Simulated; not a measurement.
# The complex V_F-V_Mg in MgF2 (P4_2/mnm) at charge −2, part 2 of 2

One charge state (−2) of a complex in MgF2 (P4_2/mnm), run in a cell of 72 host atoms with 1 F and 1 Mg taken out.

Plane-wave PAW DFT, PBEsol; relaxation and single points of a defect supercell at fixed charge in a uniform background.

So far: Starting point; Relaxation, PBEsol.

### Step 3. Levels and charges at this geometry

Level of this step: plane-wave PAW DFT, PBEsol; single point of a charged defect supercell on the structure relaxed with PBEsol; PAW set soft_1.

The relaxed structure is kept and the sampling changed to a 2×2×2 shifted mesh. This run also reports how far each state near the gap is spread, and the spin density at the nuclei.

The sampling is now a 2×2×2 shifted mesh.

The input, qm2_M1.point/input.yaml:

```yaml
crystal:
  checkpoint: "../qm2_M1.relax.run"
  host: checkpoint
total_charge: -2
basis:
  ecutwfc: 420
  xc_grid: 2
hamiltonian:
  xc: pbesol
  pseudopotentials: { kind: paw, paw: { folder: soft_1 }, xc_functional: pbe }
kpoints:
  mp_grid: { grid: [2, 2, 2], shift: [0.5, 0.5, 0.5] }
magnetization:
  spin_polarized: true
  initial_magnetization: 1
  spin_locking: { lock_magnetization: hard }
scf:
  occupations: { method: fermi_dirac, width: 0.01 }
  max_iter: 60
output:
  forces: true
  eigenvalues: true
  charged_corrections:
    epsilon: [2.03, 2.03, 2.06]
    static_epsilon: [5.73, 5.73, 4.84]
    defect_position: [0.325866, 0.674134, 0.5]
  eigenstates: { localisation: true }
  populations: true
  efg: {}
checkpoint:
  read: "../qm2_M1.relax.run"
  write: "../qm2_M1.point.run"
  compress: false
  write_wavefunctions: false
  write_every: 100000
```

Command:

```bash
$ dft run input.yaml --threads 8 --pin off --max-ram 15073MiB --backend cpu --events-out ev --progress --plain --runs-dir out
```

Numbers of over 12 decimals in the logs are rounded to 6 here.

The log of the run:

```text
[...]
crystal.checkpoint: the structure is that of <dir>, a `relax` run, at its step 5: its result, under pbesol at a charge of -2 e; 70 atoms read, 0 with a starting moment; crystal.structure_sha256 for this input is
[...]
Crystal: 70 atoms, lattice volume = 791.292 Å³
Basis set: ecut = 420 eV, 15483 PW (Γ), exchange–correlation on 128×128×128 points (8 copies of the dense FFT grid, shifted against one another)
Bands: 351, of which v1, the nominal top of the filled ones, is band 281 counted from 1 (280 counted from 0)
Symmetry: 1 space group operations
[...]
k-points: 4 of 8 (time reversal used)
[...]
Stability of the state it starts from, as read at its close in the collinear treatment: not read negative (Ritz values of 1 − χ₀K, real part plus size of imaginary part, from 1.0 to 1.2, by its mixing steps under no symmetry); [...]
Starting moments: Σ|m| = 1 μB on 70 of 70 sites; this step starts from the density that it was given
[...]
iter 1 solved again at ethr=4.48e-8 eV; its pass at ethr=3.10e-3 eV (dr2=2.51e-4 eV) is discarded
[...]
SCF iter   5: F=-81697.207506 eV  HF=-81697.207506 eV  |F-HF|=8.59e-10  |Δ(HF+E_count)|=   2.85e-9  Δρ=3.34e-7 (↑3.25e-7 ↓3.34e-7)  dr2=2.50e-9  dr2_m=5.00e-11  M=1.000 μB ∫|m|=1.013 μB  ethr=4.52e-12  ⟨swp⟩=4.0  Hψ=7602  notcnv=0
SCF 1 converged in 5 iterations: F = -81697.207506 eV  dr2 = 2.50e-9
[...]
SCF converged after 5 iterations
Magnetization: 1.0000 μB (281.0000 up, 280.0000 down)
Absolute magnetization: 1.0111 μB (∫|ρ↑−ρ↓|, with the PAW one-centre terms)
[...]
Per-site moments (μB) at R_I (Å): [(0.000731943, 0.815421), (5.7061329303925215e-5, 0.811767), (0.000559947, 0.823485), [... 67 left out ...]
Free energy (F): -81697.207506 eV
[...]
Internal energy: -81697.207506 eV  (E = F + TS)
E sigma→0 (E₀):  -81697.207506 eV
Fermi energy:    8.320225 (↑ 8.621839, ↓ 5.711855) eV
[...]
--- Forces (eV/Å), atoms counted from 1 ---
  atom   1  Mg     0.00246726     0.00022446     0.00082848
  atom   2  Mg     0.00103702    -0.00110617     0.00027972
  [... 16 atoms left out ...]
  atom  19  Mg     0.00055331    -0.00069002     0.00491261
  [... 6 atoms left out ...]
  atom  26  F     -0.00376761     0.00052065     0.00287571
  atom  27  F      0.00056239     0.00395664     0.00355545
  atom  28  F      0.00283230     0.00030073    -0.00094367
  atom  29  Mg     0.00048156    -0.00017357    -0.00465825
  [... 1 atom left out ...]
  atom  31  F     -0.00429771    -0.00050560    -0.00324229
  atom  32  F      0.00081153     0.00007773     0.00362700
  atom  33  F     -0.00055321     0.00247307    -0.00183704
  [... 26 atoms left out ...]
  atom  60  Mg    -0.00170814     0.00143887     0.00222658
  [... 5 atoms left out ...]
  atom  66  Mg    -0.00179221     0.00122331    -0.00226410
  [... 4 atoms left out ...]
  max |Σ_I F_I| component: 1.87e-6 eV/Å
--- PAW observables at the nuclei: V_zz in 10²¹ V/m², potentials from the cell's mean, atoms counted from 1 ---
  [... 36 lines on atoms farther from the defect left out ...]
  atom  19  Mg V_zz =    +0.997335   η = 0.4398   by run symmetry: allowed
            electrostatic potential = -1100.456180 V   contact ρ = 7790.772811 e/Å³   contact ρ_s (e/Å³): all electrons +0.025469, valence +0.025077
  [... 12 lines on atoms farther from the defect left out ...]
  atom  26  F  V_zz =    +5.271251   η = 0.1384   by run symmetry: allowed
[...]
atom  27  F  V_zz =    +5.273568   η = 0.1382   by run symmetry: allowed
[...]
atom  28  F  V_zz =    +3.861203   η = 0.3782   by run symmetry: allowed
[...]
atom  29  Mg V_zz =    +0.997690   η = 0.4385   by run symmetry: allowed
[...]
atom  31  F  V_zz =    +5.271863   η = 0.1389   by run symmetry: allowed
[...]
atom  32  F  V_zz =    -4.742010   η = 0.1613   by run symmetry: allowed
[...]
atom  33  F  V_zz =    +5.270633   η = 0.1386   by run symmetry: allowed
[...]
atom  60  Mg V_zz =    +1.174954   η = 0.3067   by run symmetry: allowed
[...]
atom  66  Mg V_zz =    +1.175015   η = 0.3075   by run symmetry: allowed
[...]
F Makov-Payne    = n/a  (the rows are of the electrons' constant alone; dft place-levels tells what screens the charge)
[...]
--- Band table (eV; the first three rows and the last of 8) ---
[...]
[... further k-points left out ...]
--- Löwdin populations: 70 sites ---
  site symbol       q [e]    m [muB]
     0     Mg      8.3501     0.0019
     1     Mg      8.3489     0.0004
  [... 16 atoms left out ...]
    18     Mg      8.3494     0.0068
  [... 6 atoms left out ...]
    25      F      7.7951     0.0023
    26      F      7.7951     0.0023
    27      F      7.7857     0.0003
    28     Mg      8.3494     0.0068
  [... 1 atom left out ...]
    30      F      7.7951     0.0023
    31      F      7.7847     0.0084
    32      F      7.7951     0.0023
  [... 26 atoms left out ...]
    59     Mg      8.5854     0.2799
  [... 5 atoms left out ...]
    65     Mg      8.5853     0.2799
  [... 4 atoms left out ...]
  spilling = 0.004807 (of n_electrons = 561.000000)
```

It took 84 s on 8 threads of Arm Neoverse V2, shared host; peak memory 8.7 GiB; 9.7 min of CPU time.

Reading the cycles: dr2 is the Hartree energy of the density residual (eV), the measure of convergence; HF is the Harris–Foulkes estimate of the energy, which meets the free energy F at convergence.

Under PBEsol at a 2×2×2 shifted mesh the largest force component on this structure is 0.00 eV/Å.

From eigenstates.tsv, first k-point; energies on the run's zero. The participation number counts the atoms that a state is spread over, of 70; bands count from 0.

```tsv
spin	band	energy (eV)	occupation	participation	largest share on	share
down	274	2.285	1.00	5.9	F31	0.21
down	275	2.303	1.00	5.6	F33	0.22
down	276	2.324	1.00	5.4	F27	0.22
down	277	2.413	1.00	5.1	F28	0.37
down	278	2.447	1.00	6.0	F33	0.20
down	279	2.510	1.00	5.1	F28	0.35
down	280	8.915	0.00	20.2	Mg60	0.13
down	281	9.797	0.00	36.2	Mg60	0.09
down	282	10.536	0.00	54.0	F15	0.03
down	283	10.633	0.00	56.6	F4	0.03
down	284	11.048	0.00	46.5	F38	0.04
up	275	2.291	1.00	5.6	F33	0.22
up	276	2.315	1.00	5.4	F27	0.22
up	277	2.410	1.00	5.1	F28	0.37
up	278	2.442	1.00	6.0	F33	0.20
up	279	2.507	1.00	5.0	F28	0.36
up	280	7.728	1.00	6.2	Mg60	0.27
up	281	9.509	0.00	63.6	Mg60	0.02
up	282	10.471	0.00	50.9	F15	0.04
up	283	10.595	0.00	56.4	F4	0.03
up	284	10.912	0.00	47.8	F38	0.04
up	285	11.481	0.00	48.5	Mg60	0.05
```

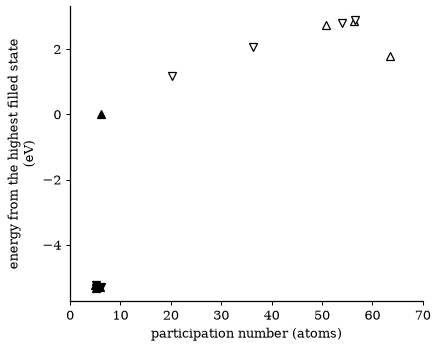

States next to the filling edge at the first k-point: energy against spread. Filled marks are occupied, open marks empty; triangles up and down are the spins.

Under PBEsol at the first k-point of a 2×2×2 shifted mesh, the highest filled state is spin up, spread over 6 of 70 atoms, and the lowest empty one, 1.19 eV above it, is spin down, spread over 20 of 70 atoms.

Löwdin populations of the atoms near the centre, and their excess over far atoms of the same element, which can also hold differences between inequivalent host sites (the log counts sites from 0):

```tsv
atom	distance from the centre (Å)	electrons	excess
F31	2.43	7.795	0.015
F33	2.44	7.795	0.015
F26	2.44	7.795	0.015
F27	2.45	7.795	0.015
Mg66	2.65	8.585	0.235
Mg60	2.66	8.585	0.235
F28	3.08	7.786	0.005
Mg29	3.15	8.349	-0.001
```

The atoms' spheres hold 0.19 of the 1 μB, none over 0.04 μB.

Contact couplings A = (2/3) μ0 ge μB gN μN ρs / (2S h), for each element's most abundant magnetic isotope:

```tsv
atom	isotope	distance from the centre (Å)	contact spin density (e/Å³)	A (MHz)
F46	19F	3.60	1.31	818.2
F63	19F	3.41	0.585	364.8
F15	19F	3.40	0.585	364.6
F69	19F	3.40	0.585	364.5
F9	19F	3.41	0.584	364.3
F22	19F	3.27	0.242	150.9
F32	19F	3.26	0.242	150.8
Mg60	25Mg	2.66	2.55	-103.3
Mg66	25Mg	2.65	2.55	-103.3
F26	19F	2.44	0.118	73.7
```

From the caveats of place-levels on the PBEsol run of this state at a 2×2×2 shifted mesh, each cut to its opening words:

- charge −2 (1 μB): it parts from the run at its places by a charge that spreads by about 1.9 Å along one vector (1.6 Å or more is wide), by its potential at epsilon [2.03, 2.03, [...]
- charge −2 (1 μB): flagged: stability check not made

### Step 4. What came out

| Quantity | Value |
| --- | --- |
| charge | −2 |
| total moment | 1.00 μB, locked in the input |
| energy gained in the first finished relaxation of this state as set up | 2.37 eV, from the randomly displaced start |
| largest displacement from the ideal sites | 0.25 Å |
| atoms nearest to the centre | F 2.43, F 2.44, F 2.44, F 2.45, Mg 2.65, Mg 2.66 Å |
| highest filled state at the first k-point | spin up, spread over 6 of 70 atoms |
| lowest empty state at the first k-point | 1.19 eV above it, spin down, spread over 20 of 70 atoms |
| largest contact hyperfine coupling | 818 MHz (19F, F46) |

**Reading.** At charge −2 the cell relaxes by 2.37 eV from its start (a figure that depends in part on that start) in its first finished relaxation; after the last one (PBEsol) atoms stand up to 0.25 Å from the ideal sites; at the first k-point the highest filled state is spread over 6 of 70 atoms and the lowest empty one lies 1.19 eV above it. place-levels (PBEsol) holds charge −2 at 1 μB, and puts (−1/−2) at 7.13 eV above the valence top, with a gap of 6.89 eV. The energy fell by 2.366 eV from the randomly displaced start; against the sites as typed, F27 ends farthest off, by 0.25 Å, once the mean shift is taken out. Against a neutral run at the same places, place-levels reads the difference in charge as wide (1.93 Å where it is widest against the cell, wide from 1.61 Å); the carrier so read can be that of either run. Limits: PBEsol makes the gap too small and tends to spread out bound carriers.

[Logs are printed without paths, hosts, clocks, repeated set-up lines and the standing remarks that a program may print on its own settings, such as how far it seeks lower states.]

[Hosts, paths, dates, database ids (printed as entryN), source tags and the programs' standing remarks are cut or masked in the printed files.]

[A defect's name tells the site on which it was built; relaxed atoms can leave that site.]

[For some hosts the program warned that the k-mesh of the response run may be too coarse for force constants and the static dielectric constant; such warnings are not shown here.]
